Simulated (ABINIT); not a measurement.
## Workfunction calculation of Li

- system: Li (slab, 5 atoms in the cell)
- method: Kohn-Sham DFT of a periodic cell, PBE, JTH PAW PBE v2.0, no spin polarisation (ABINIT 10.8.3)

The structure derives from an entry of the Crystallography Open Database.

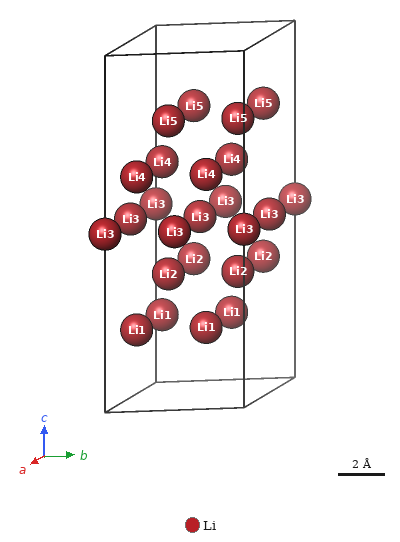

The structure as given in the input (spheres-only view of the 2 × 2 repeat of the cell, with the vacuum cut short, seen slightly off an axis; atoms are numbered from 1 in the order of the input).

## The input
```
# Pseudopotentials
pp_dirpath "./"
pseudos "Li.GGA_PBE-JTH.xml"

# Structure
acell 3*1.0 Angstrom
rprim
     3.1140982600     0.0000000000     0.0000000000
    -1.5570491300     2.6968882100     0.0000000000
     0.0000000000     0.0000000000    25.1706023400
ntypat 1
znucl 3
natom 5
typat 1 1 1 1 1
xred
     0.6666666700     0.3333333300     0.3161976100
     0.3333333300     0.6666666700     0.4069345200
     0.0000000000     0.0000000000     0.5000000000
     0.6666666700     0.3333333300     0.5930654800
     0.3333333300     0.6666666700     0.6838023900
chkprim 0
chksymtnons 0
tolsym 1.0e-6

# Plane-wave basis
ecut 408.170794 eV
pawecutdg 30.0

# k points
kptopt 1
ngkpt 10 10 1
nshiftk 1
shiftk 0.0 0.0 0.0

# Exchange and correlation
ixc 11

# Bands and occupations
nband 12
occopt 3
tsmear 0.00183747

# SCF cycle
nstep 120
tolvrs 1.0e-9

# Output
iomode 3
prtwf 0
prteig 0
prtebands 0
prtden 1
prtvha 1
prtvclmb 1
prtpot 1
```

Launched with:
```bash
abinit run.abi > log 2>&1
```

## Log
```
.Version 10.8.3 of ABINIT
 Symmetries : space group P-3 m 1 (#164); Bravais hP (primitive hexag.)
================================================================================
 Values of the parameters that define the memory need of the present run
     intxc =       0    ionmov =       0      iscf =      17    lmnmax =       9
     lnmax =       5     mgfft =     180  mpssoang =       2    mqgrid =   11728
     natom =       5  nloc_mem =       2    nspden =       1   nspinor =       1
    nsppol =       1      nsym =      12    n1xccc =       1    ntypat =       1
    occopt =       3   xclevel =       2
       mpw =        3981          nfft =      103680          nkpt =          14
 PAW method is used; the additional fine FFT grid is defined by:
   mgfftf=       240    nfftf =    216000
================================================================================
================================================================================

--------------------------------------------------------------------------------
------------- Echo of variables that govern the present computation ------------
--------------------------------------------------------------------------------
 -outvars: echo values of preprocessed input variables --------
            acell      1.8897261259E+00  1.8897261259E+00  1.8897261259E+00 Bohr
              amu      6.94100000E+00
          chkprim           0
      chksymtnons           0
             ecut      1.50000000E+01 Hartree
              ixc          11
         kptrlatt       10    0    0      0   10    0      0    0    1
          kptrlen      5.88479284E+01
            natom           5
            nband          12
            ngfft          24      24     180
          ngfftdg          30      30     240
             nkpt          14
            nstep         120
             nsym          12
           ntypat           1
           occopt           3
        pawecutdg      3.00000000E+01 Hartree
         pawxcdev           0
        prtebands           0
           prteig           0
           prtpot           1
         prtvclmb           1
           prtvha           1
            prtwf           0
            rprim      3.1140982600E+00  0.0000000000E+00  0.0000000000E+00
                      -1.5570491300E+00  2.6968882100E+00  0.0000000000E+00
                       0.0000000000E+00  0.0000000000E+00  2.5170602340E+01
          spgroup         164
           tolsym      1.00000000E-06
           tolvrs      1.00000000E-09
           tsmear      1.83747000E-03 Hartree
            typat      1  1  1  1  1
           useylm           1
           xangst      1.5570491300E+00  8.9896273667E-01  7.9588843022E+00
                       2.1654647770E-16  1.7979254733E+00  1.0242786981E+01
                      -5.7622393153E-17  9.9804912853E-17  1.2585301170E+01
                       1.5570491300E+00  8.9896273667E-01  1.4927815359E+01
                       2.1654647770E-16  1.7979254733E+00  1.7211718038E+01
            xcart      2.9423964203E+00  1.6987933697E+00  1.5040111599E+01
                       4.0921353638E-16  3.3975867394E+00  1.9356062161E+01
                      -1.0889054178E-16  1.8860395131E-16  2.3782772423E+01
                       2.9423964203E+00  1.6987933697E+00  2.8209482686E+01
                       4.0921353638E-16  3.3975867394E+00  3.2525433248E+01
             xred      6.6666666667E-01  3.3333333333E-01  3.1619761000E-01
                       3.3333333333E-01  6.6666666667E-01  4.0693452000E-01
                       0.0000000000E+00  3.7007434154E-17  5.0000000000E-01
                       6.6666666667E-01  3.3333333333E-01  5.9306548000E-01
                       3.3333333333E-01  6.6666666667E-01  6.8380239000E-01
            znucl        3.00000

================================================================================

 chkinp: Checking input parameters for consistency.

================================================================================
== DATASET  1 ==================================================================

--- !DatasetInfo
iteration_state: {dtset: 1, }
dimensions: {natom: 5, nkpt: 14, mband: 12, nsppol: 1, nspinor: 1, nspden: 1, mpw: 3981, }
cutoff_energies: {ecut:  15.0, pawecutdg:  30.0, }
electrons: {nelect:   1.50000000E+01, charge:   0.00000000E+00, occopt:   3.00000000E+00, tsmear:   1.83747000E-03, }
meta: {optdriver: 0, ionmov: 0, optcell: 0, iscf: 17, paral_kgb: 0, }
...

 Exchange-correlation functional for the present dataset will be:
  GGA: Perdew-Burke-Ernzerhof functional - ixc=11
  J.P.Perdew, K.Burke, M.Ernzerhof, PRL 77, 3865 (1996)

 Real(R)+Recip(G) space primitive vectors, cartesian coordinates (Bohr,Bohr^-1):
 R(1)=  5.8847928  0.0000000  0.0000000  G(1)=  0.1699295  0.0981089  0.0000000
 R(2)= -2.9423964  5.0963801  0.0000000  G(2)=  0.0000000  0.1962177  0.0000000
 R(3)=  0.0000000  0.0000000 47.5655448  G(3)=  0.0000000  0.0000000  0.0210236
 Unit cell volume ucvol=  1.4265450E+03 bohr^3
 Angles (23,13,12)=  9.00000000E+01  9.00000000E+01  1.20000000E+02 degrees

 Coarse grid specifications (used for wave-functions):

 getcut: wavevector=  0.0000  0.0000  0.0000  ngfft=  24  24 180
         ecut(hartree)=     15.000   => boxcut(ratio)=   2.17055

 Fine grid specifications (used for densities):

 getcut: wavevector=  0.0000  0.0000  0.0000  ngfft=  30  30 240
         ecut(hartree)=     30.000   => boxcut(ratio)=   2.04641

--- Pseudopotential description ------------------------------------------------
- pspini: atom type   1  psp file is ./Li.GGA_PBE-JTH.xml
 Pseudopotential format is: paw10
 basis_size (lnmax)=  5 (lmn_size=  9), orbitals=   0   0   0   1   1
 Spheres core radius: rc_sph= 1.60264751
 Shapefunction is BESSEL type: shapef(r,l)=aa(1,l)*jl(q(1,l)*r)+aa(2,l)*jl(q(2,l)*r)
 Radius for shape functions =  1.30023672
 Compensation charge density is not taken into account in XC energy/potential

   4.29234163E+02                                ecore*ucvol(ha*bohr**3)
--------------------------------------------------------------------------------

================================================================================

--- !BeginCycle
iteration_state: {dtset: 1, }
solver: {iscf: 17, nstep: 120, nline: 4, wfoptalg: 10, }
tolerances: {tolvrs: 1.00E-09, }
...

     iter   Etot(hartree)      deltaE(h)  residm     nres2
 ETOT  1  -37.490981037861    -3.749E+01 5.069E-01 8.988E-01
 ETOT  2  -37.607023833449    -1.160E-01 1.419E-02 2.897E-01
 ETOT  3  -37.598754382575     8.269E-03 4.811E-03 1.654E-01
 ETOT  4  -37.591033154688     7.721E-03 5.876E-04 3.993E-02
 ETOT  5  -37.589827558249     1.206E-03 3.292E-03 2.766E-02
 ETOT  6  -37.588229369999     1.598E-03 5.678E-04 1.348E-02
 ETOT  7  -37.587359878886     8.695E-04 1.086E-03 7.706E-03
 ETOT  8  -37.586595248770     7.646E-04 6.444E-05 4.050E-03
 ETOT  9  -37.586236104892     3.591E-04 1.263E-04 2.745E-03
 ETOT 10  -37.585954409290     2.817E-04 5.236E-05 2.016E-03
 ETOT 11  -37.585617764074     3.366E-04 4.587E-05 1.444E-03
 ETOT 12  -37.585463237878     1.545E-04 1.533E-05 1.229E-03
 ETOT 13  -37.585255313683     2.079E-04 4.159E-05 1.002E-03
 ETOT 14  -37.585151046794     1.043E-04 7.991E-06 8.867E-04
 ETOT 15  -37.585077613815     7.343E-05 3.583E-06 8.075E-04
 ETOT 16  -37.584895389483     1.822E-04 5.459E-05 5.744E-04
 ETOT 17  -37.584704353795     1.910E-04 1.139E-05 3.145E-04
 ETOT 18  -37.584600943917     1.034E-04 2.678E-05 1.336E-04
 ETOT 19  -37.584580212574     2.073E-05 1.197E-05 6.837E-05
 ETOT 20  -37.584580722562    -5.100E-07 1.241E-06 4.637E-05
 ETOT 21  -37.584593070276    -1.235E-05 9.726E-06 3.118E-06
 ETOT 22  -37.584594050978    -9.807E-07 2.900E-06 1.841E-06
 ETOT 23  -37.584597684972    -3.634E-06 1.813E-05 5.319E-07
 ETOT 24  -37.584598523095    -8.381E-07 3.958E-06 2.840E-07
 ETOT 25  -37.584600133535    -1.610E-06 1.507E-04 2.901E-08
 ETOT 26  -37.584600186433    -5.290E-08 1.366E-05 7.941E-09
 ETOT 27  -37.584600179739     6.694E-09 9.344E-07 2.772E-09
 ETOT 28  -37.584600179904    -1.655E-10 2.106E-07 2.061E-09
 ETOT 29  -37.584600153282     2.662E-08 4.673E-07 2.736E-09
 ETOT 30  -37.584600185209    -3.193E-08 3.080E-07 1.387E-09
 ETOT 31  -37.584600219031    -3.382E-08 1.578E-06 3.983E-10

 At SCF step   31       nres2   =  3.98E-10 < tolvrs=  1.00E-09 =>converged.

 Cartesian components of stress tensor (hartree/bohr^3)
  sigma(1 1)= -1.84536845E-06  sigma(3 2)=  0.00000000E+00
  sigma(2 2)= -1.84536952E-06  sigma(3 1)=  0.00000000E+00
  sigma(3 3)= -1.36283221E-05  sigma(2 1)=  0.00000000E+00

--- !ResultsGS
iteration_state: {dtset: 1, }
comment   : Summary of ground state results
lattice_vectors:
- [  5.8847928,   0.0000000,   0.0000000, ]
- [ -2.9423964,   5.0963801,   0.0000000, ]
- [  0.0000000,   0.0000000,  47.5655448, ]
lattice_lengths: [   5.88479,    5.88479,   47.56554, ]
lattice_angles: [ 90.000,  90.000, 120.000, ] # degrees, (23, 13, 12)
lattice_volume:   1.4265450E+03
convergence: {deltae: -3.382E-08, res2:  3.983E-10, residm:  1.578E-06, diffor: null, }
etotal    :  -3.75846002E+01
entropy   :   0.00000000E+00
fermie    :  -6.12297792E-02
cartesian_stress_tensor: # hartree/bohr^3
- [ -1.84536845E-06,   0.00000000E+00,   0.00000000E+00, ]
- [  0.00000000E+00,  -1.84536952E-06,   0.00000000E+00, ]
- [  0.00000000E+00,   0.00000000E+00,  -1.36283221E-05, ]
pressure_GPa:   1.6985E-01
xred      :
- [  6.6667E-01,   3.3333E-01,   3.1620E-01, Li]
- [  3.3333E-01,   6.6667E-01,   4.0693E-01, Li]
- [  0.0000E+00,   3.7007E-17,   5.0000E-01, Li]
- [  6.6667E-01,   3.3333E-01,   5.9307E-01, Li]
- [  3.3333E-01,   6.6667E-01,   6.8380E-01, Li]
cartesian_forces: # hartree/bohr
- [  1.46419168E-28,  -1.94430835E-27,  -9.43908949E-04, ]
- [  3.29443128E-28,   1.54276641E-27,  -4.08383145E-04, ]
- [  1.46419168E-28,   5.91746021E-28,  -0.00000000E+00, ]
- [ -3.66047920E-29,   4.86077088E-28,   4.08383145E-04, ]
- [ -5.85676672E-28,  -6.76281167E-28,   9.43908949E-04, ]
force_length_stats: {min:   6.09591606E-28, max:   9.43908949E-04, mean:   5.40916837E-04, }
...

 Integrated electronic density in atomic spheres:
 ------------------------------------------------
 Atom  Sphere_radius  Integrated_density
    1        1.60265          2.04909758
    2        1.60265          2.05675283
    3        1.60265          2.05629961
    4        1.60265          2.05675283
    5        1.60265          2.04909758

================================================================================

 ----iterations are completed or convergence reached----

 Mean square residual over all n,k,spin=   28.765E-09; max=  15.776E-07
 reduced coordinates (array xred) for    5 atoms
       0.666666666667      0.333333333333      0.316197610000
       0.333333333333      0.666666666667      0.406934520000
       0.000000000000      0.000000000000      0.500000000000
       0.666666666667      0.333333333333      0.593065480000
       0.333333333333      0.666666666667      0.683802390000
 rms dE/dt=  1.7863E-02; max dE/dt=  4.4898E-02; dE/dt below (all hartree)
    1       0.000000000000      0.000000000000      0.044897543425
    2      -0.000000000000     -0.000000000000      0.019424966792
    3       0.000000000000      0.000000000000      0.000000000000
    4       0.000000000000      0.000000000000     -0.019424966792
    5       0.000000000000      0.000000000000     -0.044897543425

 cartesian coordinates (angstrom) at end:
    1      1.55704913000000     0.89896273666667     7.95888430216841
    2      0.00000000000000     1.79792547333333    10.24278698133878
    3     -0.00000000000000     0.00000000000000    12.58530117000000
    4      1.55704913000000     0.89896273666667    14.92781535866122
    5      0.00000000000000     1.79792547333333    17.21171803783160

 cartesian forces (hartree/bohr) at end:
    1      0.00000000000000    -0.00000000000000    -0.00094390894858
    2      0.00000000000000     0.00000000000000    -0.00040838314488
    3      0.00000000000000     0.00000000000000    -0.00000000000000
    4     -0.00000000000000     0.00000000000000     0.00040838314488
    5     -0.00000000000000    -0.00000000000000     0.00094390894858
 frms,max,avg= 3.7554243E-04 9.4390895E-04   0.000E+00  0.000E+00  0.000E+00 h/b

 cartesian forces (eV/Angstrom) at end:
    1      0.00000000000000    -0.00000000000000    -0.04853774967828
    2      0.00000000000000     0.00000000000000    -0.02099990564641
    3      0.00000000000000     0.00000000000000    -0.00000000000000
    4     -0.00000000000000     0.00000000000000     0.02099990564641
    5     -0.00000000000000    -0.00000000000000     0.04853774967828
 frms,max,avg= 1.9311168E-02 4.8537750E-02   0.000E+00  0.000E+00  0.000E+00 e/A
 length scales=  1.889726125908  1.889726125908  1.889726125908 bohr
              =  1.000000000000  1.000000000000  1.000000000000 angstroms
 Fermi (or HOMO) energy (hartree) =  -0.06123   Average Vxc (hartree)=  -0.14262
 Eigenvalues (hartree) for nkpt=  14  k points:
 kpt#   1, nband= 12, wtk=  0.01000, kpt=  0.0000  0.0000  0.0000 (reduced coord)
  -1.78021   -1.78021   -1.76364   -1.76306   -1.76285   -0.18619   -0.17127   -0.14275
  -0.10435   -0.06530   -0.04342    0.04107
      occupation numbers for kpt#   1
   2.00000    2.00000    2.00000    2.00000    2.00000    2.00000    2.00000    2.00000
   2.00000    1.80284    0.00012    0.00000
 prteigrs : prtvol=0 or 1, do not print more k-points.

--- !EnergyTerms
iteration_state     : {dtset: 1, }
comment             : Components of total free energy in Hartree
kinetic             :  7.54828720667155E+00
hartree             :  6.23741323797964E+01
xc                  : -3.01261040669946E+00
Ewald energy        :  4.34573078925283E+01
psp_core            :  3.00890734090142E-01
local_psp           : -1.27805870133718E+02
PAW spherical_terms : -2.04457636662241E+01
internal            : -3.75836259935548E+01
'-kT*entropy'       : -9.67573535043544E-04
total_energy        : -3.75845935670898E+01
total_energy_eV     : -1.02272889245229E+03
...

--- !EnergyTermsDC
iteration_state     : {dtset: 1, }
comment             : '"Double-counting" decomposition of free energy'
band_energy         : -1.82391036695350E+01
Ewald energy        :  4.34573078925283E+01
psp_core            :  3.00890734090142E-01
xc_dc               : -6.15170296024984E+01
PAW spherical_terms : -1.58569800008080E+00
internal            : -3.75836326454957E+01
'-kT*entropy'       : -9.67573535043544E-04
total_energy_dc     : -3.75846002190308E+01
total_energy_dc_eV  : -1.02272907346083E+03
...

 Cartesian components of stress tensor (hartree/bohr^3)
  sigma(1 1)= -1.84536845E-06  sigma(3 2)=  0.00000000E+00
  sigma(2 2)= -1.84536952E-06  sigma(3 1)=  0.00000000E+00
  sigma(3 3)= -1.36283221E-05  sigma(2 1)=  0.00000000E+00

-Cartesian components of stress tensor (GPa)         [Pressure=  1.6985E-01 GPa]
- sigma(1 1)= -5.42926141E-02  sigma(3 2)=  0.00000000E+00
- sigma(2 2)= -5.42926459E-02  sigma(3 1)=  0.00000000E+00
- sigma(3 3)= -4.00959078E-01  sigma(2 1)=  0.00000000E+00

== END DATASET(S) ==============================================================
================================================================================

 -outvars: echo values of variables after computation  --------
            acell      1.8897261259E+00  1.8897261259E+00  1.8897261259E+00 Bohr
           etotal     -3.7584600219E+01
            fcart      1.4641916797E-28 -1.9443083540E-27 -9.4390894858E-04
                       3.2944312794E-28  1.5427664113E-27 -4.0838314488E-04
                       1.4641916797E-28  5.9174602078E-28 -0.0000000000E+00
                      -3.6604791993E-29  4.8607708850E-28  4.0838314488E-04
                      -5.8567667189E-28 -6.7628116660E-28  9.4390894858E-04
            rprim      3.1140982600E+00  0.0000000000E+00  0.0000000000E+00
                      -1.5570491300E+00  2.6968882100E+00  0.0000000000E+00
                       0.0000000000E+00  0.0000000000E+00  2.5170602340E+01
           strten     -1.8453684459E-06 -1.8453695249E-06 -1.3628322058E-05
                       0.0000000000E+00  0.0000000000E+00  0.0000000000E+00
           xangst      1.5570491300E+00  8.9896273667E-01  7.9588843022E+00
                       2.1654647770E-16  1.7979254733E+00  1.0242786981E+01
                      -5.7622393153E-17  9.9804912853E-17  1.2585301170E+01
                       1.5570491300E+00  8.9896273667E-01  1.4927815359E+01
                       2.1654647770E-16  1.7979254733E+00  1.7211718038E+01
             xred      6.6666666667E-01  3.3333333333E-01  3.1619761000E-01
                       3.3333333333E-01  6.6666666667E-01  4.0693452000E-01
                       0.0000000000E+00  3.7007434154E-17  5.0000000000E-01
                       6.6666666667E-01  3.3333333333E-01  5.9306548000E-01
                       3.3333333333E-01  6.6666666667E-01  6.8380239000E-01
 Calculation completed.
```

## Key numbers

- outcome: converged
- electrons treated: 15
- free energy: −1022.7291 eV
- work function: 3.20 eV
- Fermi energy: −1.666 eV
- gap on the k-point mesh: none (metallic)
- largest force (length of the vector): 0.049 eV/Å
- hardware: 1 thread of Arm Neoverse N1, 16 GiB of memory available, shared host
- wall time: 1.9 min
- peak memory: 0.17 GiB
